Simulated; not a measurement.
## Geometry relaxation of C$_{2}$H$_{5}$ClSi

System: C$_{2}$H$_{5}$ClSi.
Method: RKS PBE0-D4/def2-TZVP.

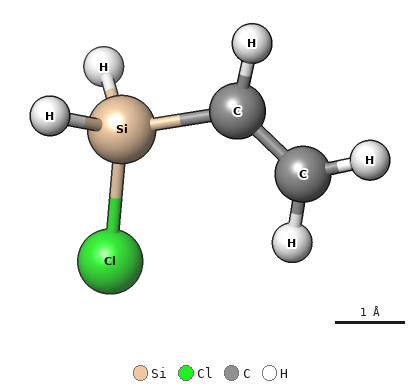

The input geometry (ball-and-stick view, seen at a tilt). Bond lengths as drawn: Cl–Si 2.06 Å, C–C 1.33 Å, C–H 1.09 Å, C–Si 1.85 Å and H–Si 1.48 Å.

Input file:
```yaml
crystal:
  periodic: [false, false, false]
  atoms:
    - {symbol: Si, position_ang: [1.277278, -0.340692, 0.027183]}
    - {symbol: Cl, position_ang: [0.856700, -1.503690, -1.616914]}
    - {symbol: C, position_ang: [-0.116197, 0.838408, 0.335109]}
    - {symbol: C, position_ang: [-1.221069, 0.908452, -0.400042]}
    - {symbol: H, position_ang: [1.478709, -1.246866, 1.184439]}
    - {symbol: H, position_ang: [2.542863, 0.384654, -0.242964]}
    - {symbol: H, position_ang: [-0.011239, 1.516310, 1.182331]}
    - {symbol: H, position_ang: [-1.378328, 0.256363, -1.253868]}
    - {symbol: H, position_ang: [-2.013143, 1.618233, -0.180311]}
basis:
  gaussian: {orbitals: def2-TZVP}
hamiltonian: {xc: pbe0, dispersion: d4}
relax: {f_tol: 0.005, max_steps: 200}
```

Run on 8 threads of Intel Xeon @ 2.50GHz, 180 GiB of memory available, shared host.

Command:
```bash
dft run in.yaml --threads 8 --pin off --events-out ev --progress --plain --max-ram 19148MiB
```

Output:
```
Functional definition: PBE0
  name "PBE0"
  cite "Adamo & Barone, J. Chem. Phys. 110, 6158 (1999) doi:10.1063/1.478522"
  cite "Perdew, Burke & Ernzerhof, Phys. Rev. Lett. 77, 3865 (1996) doi:10.1103/PhysRevLett.77.3865"
  parent pbe
  parameter a = 0.25
  parameter kappa = 0.804
  parameter beta = 0.06672455060314922
  exchange = (1 - a)*pbe_x(kappa = kappa, mu = beta*pi^2/3) + a*exact_x
  correlation = pbe_c(beta = beta)
1116 factors; their error is unknown
mean field evaluation 1: about -22542.3760 eV, gradient 4.7e1 eV
mean field evaluation 2: about -22540.1373 eV, gradient 5.4e1 eV
mean field evaluation 4: about -22547.7160 eV, gradient 1.7e0 eV
mean field evaluation 8: about -22547.7209 eV, gradient 2.3e-2 eV
mean field evaluation 16: about -22547.7862 eV, gradient 1.4e-4 eV
mean field -22547.78615822 eV, -828.6158578762 hartree, gradient 2.5e-5 eV, S^2 0.000000; 0 other end points of the search recorded, 0 dependent functions left out
the calculation of the forces begins
reference -22547.78618915 eV, -828.6158590128 hartree; 24, 24 occupied and 142, 142 virtual orbitals, 1116 factors
relax step   1: F+E_penalty+E_count = -22547.95709028 eV  Δ(F+E_penalty+E_count) = +0.000e0 eV  max|allowed force component| = 3.964e-3 eV/Å  Δτ_max = 0.0000 Å  (28 SCF iters, accepted)
Total energy: -22547.95712121 eV, -828.6221406502 hartree
Atom 0 at     1.277278    -0.340692     0.027183 Å, force     0.002725     0.001722     0.000573 eV/Å
Atom 1 at     0.856700    -1.503690    -1.616914 Å, force    -0.000806    -0.001228     0.000974 eV/Å
Atom 2 at    -0.116197     0.838408     0.335109 Å, force    -0.003964    -0.003290     0.001916 eV/Å
Atom 3 at    -1.221069     0.908452    -0.400042 Å, force     0.001883    -0.000887     0.000831 eV/Å
Atom 4 at     1.478709    -1.246866     1.184439 Å, force    -0.000337     0.000722    -0.002176 eV/Å
Atom 5 at     2.542863     0.384654    -0.242964 Å, force    -0.000899    -0.000781     0.000823 eV/Å
Atom 6 at    -0.011239     1.516310     1.182331 Å, force     0.001454     0.002256    -0.001697 eV/Å
Atom 7 at    -1.378328     0.256363    -1.253868 Å, force     0.000588     0.002174    -0.002386 eV/Å
Atom 8 at    -2.013143     1.618233    -0.180311 Å, force    -0.000644    -0.000689     0.001142 eV/Å
Dipole moment:    -0.108437     0.257210     0.214121 e Å
```

Results in brief:

```json
{"quantity": "outcome", "value": "converged"}
{"quantity": "total energy", "value": "−22547.9571 eV"}
{"quantity": "mean-field energy", "value": "−22547.7862 eV"}
{"quantity": "dispersion energy", "value": "−0.1709 eV"}
{"quantity": "SCF solution under orbital rotations", "value": "stable"}
{"quantity": "largest force (length of the vector)", "value": "0.005 eV/Å"}
{"quantity": "dipole moment", "value": "1.69 D"}
{"quantity": "wall time", "value": "4.5 s (CPU time 17 s)"}
{"quantity": "peak memory", "value": "0.53 GiB"}
```

Notes:

The input already met the tolerances, so nothing moved. 
